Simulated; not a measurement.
# NaGaGe2O6: a single-point run

Wanted: field gradients for NaGaGe2O6.

Program: an electronic-structure code. Level of theory: Kohn-Sham DFT, with the functional, basis and potentials that each input names. These are calculated values, not measurements.

## 1. The starting structure

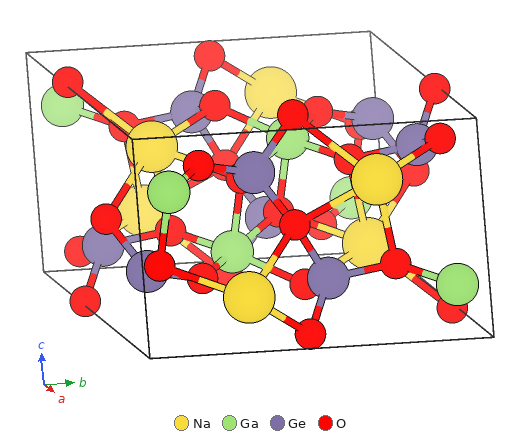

Start, viewed slightly off an axis; sodium yellow, gallium green, germanium purple, oxygen red. Atoms on the faces are drawn again on the opposite ones. The cell drawn here is the conventional one, which holds 2 of the cells typed in the input.

As a file:

```
Na Ga Ge O
1.0
     4.96395   -4.42750    0.00000
     4.96395    4.42750    0.00000
    -1.64807    0.00000    5.21372
Na Ga Ge O
2 2 4 12
Direct
  0.69840 0.30160 0.25000
  0.30160 0.69840 0.75000
  0.09328 0.90672 0.25000
  0.90672 0.09328 0.75000
  0.19307 0.38429 0.22575
  0.61571 0.80693 0.27425
  0.80693 0.61571 0.77425
  0.38429 0.19307 0.72575
  0.08430 0.63170 0.30250
  0.36830 0.91570 0.19750
  0.91570 0.36830 0.69750
  0.63170 0.08430 0.80250
  0.02410 0.18370 0.12620
  0.81630 0.97590 0.37380
  0.97590 0.81630 0.87380
  0.18370 0.02410 0.62620
  0.35190 0.37150 0.00760
  0.62850 0.64810 0.49240
  0.64810 0.62850 0.99240
  0.37150 0.35190 0.50760
```

## 2. Input and run

Contents of input.yaml:

```yaml
crystal:
  lattice:
    - [4.96395, -4.4275, 0.0]
    - [4.96395, 4.4275, 0.0]
    - [-1.6480725091, 0.0, 5.2137204571]
  atoms:
    - { symbol: Na, position: [0.6984, 0.3016, 0.25] }
    - { symbol: Na, position: [0.3016, 0.6984, 0.75] }
    - { symbol: Ga, position: [0.09328, 0.90672, 0.25] }
    - { symbol: Ga, position: [0.90672, 0.09328, 0.75] }
    - { symbol: Ge, position: [0.19307, 0.38429, 0.22575] }
    - { symbol: Ge, position: [0.61571, 0.80693, 0.27425] }
    - { symbol: Ge, position: [0.80693, 0.61571, 0.77425] }
    - { symbol: Ge, position: [0.38429, 0.19307, 0.72575] }
    - { symbol: O, position: [0.0843, 0.6317, 0.3025] }
    - { symbol: O, position: [0.3683, 0.9157, 0.1975] }
    - { symbol: O, position: [0.9157, 0.3683, 0.6975] }
    - { symbol: O, position: [0.6317, 0.0843, 0.8025] }
    - { symbol: O, position: [0.0241, 0.1837, 0.1262] }
    - { symbol: O, position: [0.8163, 0.9759, 0.3738] }
    - { symbol: O, position: [0.9759, 0.8163, 0.8738] }
    - { symbol: O, position: [0.1837, 0.0241, 0.6262] }
    - { symbol: O, position: [0.3519, 0.3715, 0.0076] }
    - { symbol: O, position: [0.6285, 0.6481, 0.4924] }
    - { symbol: O, position: [0.6481, 0.6285, 0.9924] }
    - { symbol: O, position: [0.3715, 0.3519, 0.5076] }
kpoints:
  mp_grid: { grid: [3, 3, 4] }
scf:
  occupations: { method: fermi_dirac, width: 0.02 }
  n_extra_bands: 1
hamiltonian:
  xc: pbe
  pseudopotentials: { kind: nc }
output:
  forces: true
  stress: true
  populations: true
  efg:
    quadrupole_moments_barn: { Na: 0.104, Ga: 0.107, Ge: -0.196, O: -0.02558 }
    contact_densities: true
basis:
  ecutwfc: "58.8 Ry"
```

Run with:

```console
$ dft run input.yaml --threads 1 --pin off --max-ram 3072MiB --backend cpu --events-out ev --progress --plain --runs-dir out
```

Standard output:

```text
Error: output.efg without hamiltonian.pseudopotentials.kind: paw|paw_fr|all_electron or hamiltonian.pseudopotentials.kind: all_electron — the all-electron EFG reconstruction needs the PAW one-centre densities; drop the efg request, or set kind: paw (paw_fr under spin-orbit coupling) (under a functional that reads the kinetic-energy density, kind: paw is refused in some combinations and carries risks of its own in the rest: see hamiltonian.xc for the refusals and hamiltonian.pseudopotentials.kind for the risks, both in the input reference; kind: paw is refused beside gw.static_remainder)
```

It took 0.02 s on 1 thread of Arm Neoverse V1, shared host; peak memory 0.05 GiB.

## 3. Diagnosis

The run ended at the input check. Its message: «output.efg without hamiltonian.pseudopotentials.kind: paw|paw_fr|all_electron or hamiltonian.pseudopotentials.kind: all_electron — the all-electron EFG reconstruction needs the PAW one-centre densities; drop the efg request ...»

The program refuses this combination of settings.

Fix: choose a set-up that the feature supports.

## 4. What came out

| quantity | value |
| --- | --- |
| ending | refused |
| cause | not implemented for this set-up |

The run has to be repeated with the input mended.
